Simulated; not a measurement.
# H_Cl (0) in a 54-atom cell of AgCl (Fm-3m), part 2 of 2

How does the lattice of AgCl (Fm-3m) respond to H_Cl at charge 0, and which states lie at the filling edge? The model is a cell of 54 host atoms with 1 Cl taken out and 1 H put in.

Plane-wave PAW DFT, r2SCAN; relaxation and single points of a defect supercell.

So far: Starting point; Geometry, r2SCAN.

## 3. Levels and charges at this geometry

Level of this step: plane-wave PAW DFT, r2SCAN; single point of a neutral defect supercell on the structure relaxed with r2SCAN; PAW set soft_1.

The relaxed structure is kept and the sampling changed to a 2×2×2 shifted mesh. This run also reports how far each state near the gap is spread.

The sampling is now a 2×2×2 shifted mesh.

Input file q0.point/input.yaml:

```yaml
crystal:
  checkpoint: "../q0.relax.run"
  host: checkpoint
basis:
  ecutwfc: 500
  xc_grid: 2
hamiltonian:
  xc: r2scan
  pseudopotentials: { kind: paw, paw: { folder: soft_1 } }
kpoints:
  mp_grid: { grid: [2, 2, 2], shift: [0.5, 0.5, 0.5] }
scf:
  occupations: { method: fermi_dirac, width: 0.01 }
  max_iter: 60
output:
  forces: true
  eigenvalues: true
  charged_corrections:
    epsilon: 5.33
    static_epsilon: 16.41
    defect_position: [0.5, 0.5, 0.5]
  eigenstates: { localisation: true }
  populations: true
  band_densities: [{ bands: [v1, v1] }, { bands: [c1, c1] }]
  write_density: true
  write_potential: true
  volumetric_format: npy
  elf: true
checkpoint:
  read: "../q0.relax.run"
  write: "../q0.point.run"
  compress: false
  write_wavefunctions: false
  write_every: 100000
```

The run is started by

```console
$ dft run input.yaml --threads 4 --pin off --max-ram 15073MiB --backend cpu --events-out ev --progress --plain --runs-dir out
```

Numbers of over 12 decimals in the logs are rounded to 6 here.

Log:

```text
[...]
crystal.checkpoint: the structure is that of <dir>, a `relax` run, at its step 20: its result, under r2scan at a charge of 0 e; 54 atoms read, 0 with a starting moment; crystal.structure_sha256 for this input is
[...]
Crystal: 54 atoms, lattice volume = 1151.026 Å³
Basis set: ecut = 500 eV, 29123 PW (Γ), exchange–correlation on 180×180×180 points (8 copies of the dense FFT grid, shifted against one another)
Bands: 418, of which v1, the nominal top of the filled ones, is band 348 counted from 1 (347 counted from 0)
Symmetry: 1 space group operations
[...]
k-points: 4 of 8 (time reversal used)
[...]
Stability of the state it starts from, as read at its close in the unpolarized treatment: not read negative (Ritz values of 1 − χ₀K, real part plus size of imaginary part, from 1.0 to 1.5, by its mixing steps under no symmetry)
[...]
SCF iter   7: F=-233528.256737 eV  HF=-233528.256737 eV  |F-HF|=2.46e-8  |Δ(HF+E_count)|=   4.25e-9  Δρ=1.91e-6  dr2=3.97e-8  dr2_τ=2.71e-9  ethr=1.44e-11  ⟨swp⟩=11.8  Hψ=11731  notcnv=0
SCF 1 converged in 7 iterations: F = -233528.256737 eV  dr2 = 3.97e-8
[...]
SCF converged after 7 iterations
Free energy (F): -233528.256737 eV
[...]
Internal energy: -233528.256737 eV  (E = F + TS)
E sigma→0 (E₀):  -233528.256737 eV
Fermi energy:    8.540884 eV
[...]
--- Forces (eV/Å), atoms counted from 1 ---
  atom   1  Ag     0.00240133    -0.00422870     0.00006480
  atom   2  Cl    -0.00209698     0.00441936     0.00346085
  [... 7 atoms left out ...]
  atom  10  Cl     0.00366703    -0.00104928     0.00753144
  [... 1 atom left out ...]
  atom  12  Cl    -0.00788687    -0.00265112     0.00987782
  [... 15 atoms left out ...]
  atom  28  H      0.01589981    -0.01375405    -0.00014707
  atom  29  Ag    -0.00744051    -0.00340575    -0.02858623
  [... 3 atoms left out ...]
  atom  33  Ag    -0.00653572    -0.02311938    -0.00630425
  atom  34  Cl     0.00223476    -0.00369660    -0.00706256
  atom  35  Ag     0.02314920     0.00711440     0.00711690
  [... 9 atoms left out ...]
  atom  45  Ag    -0.00466101    -0.02704008    -0.01047386
  [... 1 atom left out ...]
  atom  47  Ag     0.02672244     0.00737577     0.00964121
  [... 3 atoms left out ...]
  atom  51  Ag     0.00521455     0.00802287     0.02857642
  [... 3 atoms left out ...]
  max |Σ_I F_I| component: 1.99e-3 eV/Å
--- Band table (eV) ---
[...]
[... further k-points left out ...]
--- Löwdin populations: 54 sites ---
  site symbol       q [e]
     0     Ag     18.4209
     1     Cl      7.5262
  [... 7 atoms left out ...]
     9     Cl      7.5263
  [... 1 atom left out ...]
    11     Cl      7.5255
  [... 15 atoms left out ...]
    27      H      1.3169
    28     Ag     18.4173
  [... 3 atoms left out ...]
    32     Ag     18.4258
    33     Cl      7.5264
    34     Ag     18.4258
  [... 9 atoms left out ...]
    44     Ag     18.3931
  [... 1 atom left out ...]
    46     Ag     18.3932
  [... 3 atoms left out ...]
    50     Ag     18.4173
  [... 3 atoms left out ...]
  spilling = 0.002936 (of n_electrons = 696.000000)
--- Band densities, each state counted as filled ---
  window                                       electrons  max residual (eV)  cut levels
  bands: [v1, v1]                               2.000000             1.5e-9           0
  bands: [c1, c1]                               2.000000             1.3e-4           0
```

Run time: 98 s. Hardware: 4 threads of Intel Xeon 6975P-C (Granite Rapids), shared host; peak memory 9.8 GiB; 6.4 min of CPU time.

Reading the cycles: dr2 is the Hartree energy of the density residual (eV), the measure of convergence; HF is the Harris–Foulkes estimate of the energy, which meets the free energy F at convergence.

Under r2SCAN at a 2×2×2 shifted mesh the largest force component on this structure is 0.03 eV/Å.

States next to the filling edge at the first k-point, on the run's own zero (eigenstates.tsv). The participation number counts the atoms that a state is spread over, of 54; bands count from 0.

| spin | band | energy (eV) | occupation | participation | largest share on | share |
| --- | --- | --- | --- | --- | --- | --- |
| both | 342 | 7.296 | 2.00 | 35.1 | Ag1 | 0.08 |
| both | 343 | 7.377 | 2.00 | 40.1 | Ag27 | 0.05 |
| both | 344 | 7.403 | 2.00 | 34.1 | Ag21 | 0.05 |
| both | 345 | 7.411 | 2.00 | 38.9 | Ag21 | 0.05 |
| both | 346 | 7.475 | 2.00 | 36.7 | Ag9 | 0.04 |
| both | 347 | 7.481 | 2.00 | 31.3 | Ag9 | 0.06 |
| both | 348 | 9.594 | 0.00 | 51.2 | Ag15 | 0.03 |
| both | 349 | 10.431 | 0.00 | 15.7 | Ag35 | 0.12 |
| both | 350 | 10.610 | 0.00 | 24.8 | Ag47 | 0.08 |
| both | 351 | 10.924 | 0.00 | 12.2 | Ag29 | 0.18 |
| both | 352 | 11.283 | 0.00 | 31.6 | Ag43 | 0.08 |

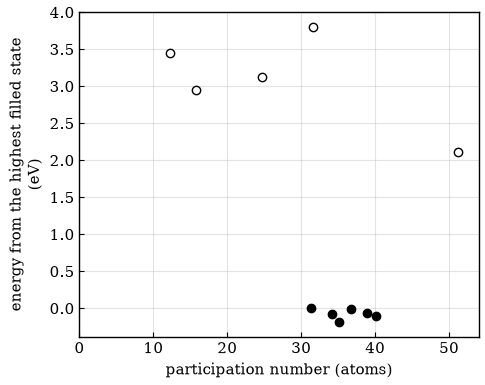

States next to the filling edge at the first k-point: energy against spread. Filled marks are occupied, open marks empty.

Under r2SCAN at the first k-point of a 2×2×2 shifted mesh, the highest filled state is spread over 31 of 54 atoms, and the lowest empty one, 2.11 eV above it, is spread over 51 of 54 atoms.

Valence electrons by atom (Löwdin), nearest atoms first, with the excess over far atoms of the same element, which can also hold differences between inequivalent host sites (the log counts sites from 0):

| atom | distance from the centre (Å) | electrons | excess |
| --- | --- | --- | --- |
| H28 | 0.75 | 1.317 | - |
| Ag29 | 1.61 | 18.417 | 0.021 |
| Ag51 | 1.61 | 18.417 | 0.021 |
| Ag47 | 2.38 | 18.393 | -0.003 |
| Ag45 | 2.39 | 18.393 | -0.003 |
| Ag35 | 2.62 | 18.426 | 0.029 |
| Ag33 | 2.63 | 18.426 | 0.029 |
| Cl34 | 3.75 | 7.526 | -0.003 |

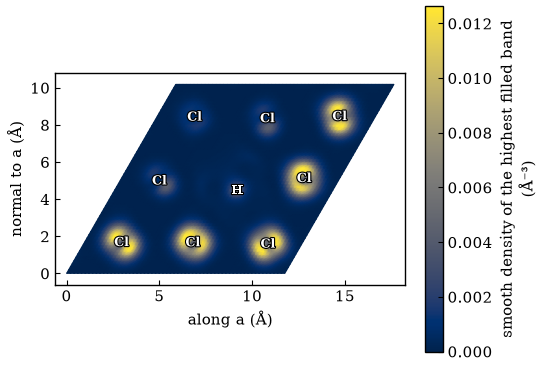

Smooth density of the highest filled band in the ab plane at fractional z = 0.500, through the centre, with atoms of Cl and H within 0.45 Å of it.

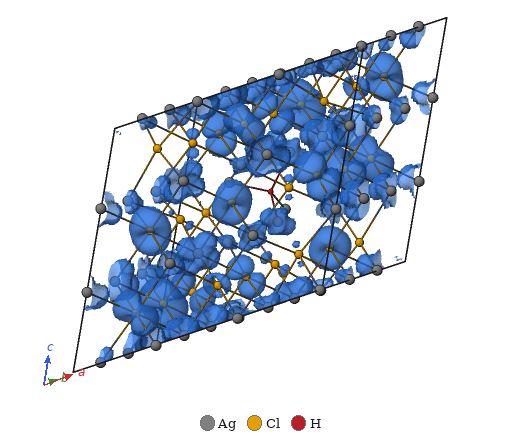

Surface of smooth density of the highest filled band = 0.0055 Å⁻³, which holds about 70 % of the integral of its size.

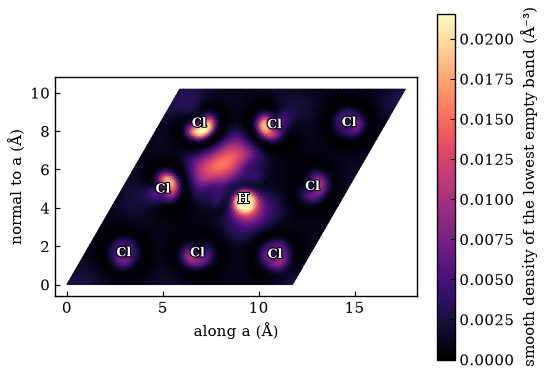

Smooth density of the lowest empty band in the ab plane at fractional z = 0.500, through the centre, with atoms of Cl and H within 0.45 Å of it.

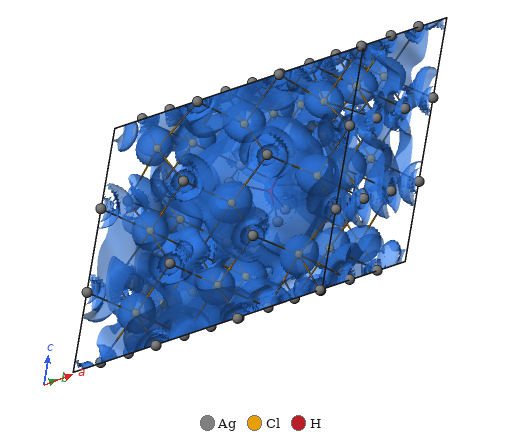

Surface of smooth density of the lowest empty band = 0.0015 Å⁻³, which holds about 70 % of the integral of its size.

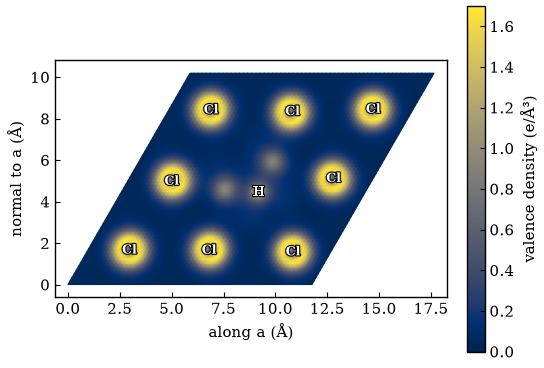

Valence density in the ab plane at fractional z = 0.500, through the centre, with atoms of Cl and H within 0.45 Å of it. It is the smooth field of the valence electrons, not physical close to the nuclei.

From the caveats of place-levels on the r2SCAN run of this state at a 2×2×2 shifted mesh, each cut to its opening words:

- charge 0: its alignment with the host at atomic sites is doubtful: the cell is too small to show whether the defect's potential has decayed: take a larger one

## 4. Outcome

```
charge                                                                 : 0
total moment                                                           : none, the run has no spin polarisation
energy gained in the first finished relaxation of this state as set up : 1.90 eV, from the randomly displaced start
largest displacement from the ideal sites                              : 1.19 Å
neighbours of H28                                                      : Ag 1.85, Ag 1.85, Ag 1.92, Ag 1.92, Ag 3.19, Ag 3.20 Å
move of H28 off its site                                               : 0.75 Å
highest filled state at the first k-point                              : spread over 31 of 54 atoms
lowest empty state at the first k-point                                : 2.11 eV above it, spread over 51 of 54 atoms
```

What this shows: At charge 0 the cell relaxes by 1.90 eV from its start (a figure that depends in part on that start) in its first finished relaxation; after the last one (r2SCAN) atoms stand up to 1.19 Å from the ideal sites; at the first k-point the highest filled state is spread over 31 of 54 atoms and the lowest empty one lies 2.11 eV above it. place-levels (r2SCAN) holds charge 0 at 0 μB, and puts (+1/0) at 0.00 eV (with band filling) and (0/−1) at 1.85 eV (with band filling) above the valence top, with a gap of 1.47 eV. The energy fell by 1.896 eV from the randomly displaced start; against the sites as typed, Ag51 ends farthest off, by 1.19 Å, once the mean shift is taken out. H28 ends 0.75 Å from where it was put, so the defect's name tells the start alone. Limits: r2SCAN makes the gap too small and tends to spread out bound carriers; spin–orbit coupling, which can matter with heavy atoms, is left out.

[Logs are printed without paths, hosts, clocks, repeated set-up lines and the standing remarks that a program may print on its own settings, such as how far it seeks lower states.]

[Hosts, paths, dates, database ids (printed as entryN), source tags and the programs' standing remarks are cut or masked in the printed files.]

[A defect's name tells the site on which it was built; relaxed atoms can leave that site.]

[For some hosts the program warned that the k-mesh of the response run may be too coarse for force constants and the static dielectric constant; such warnings are not shown here.]
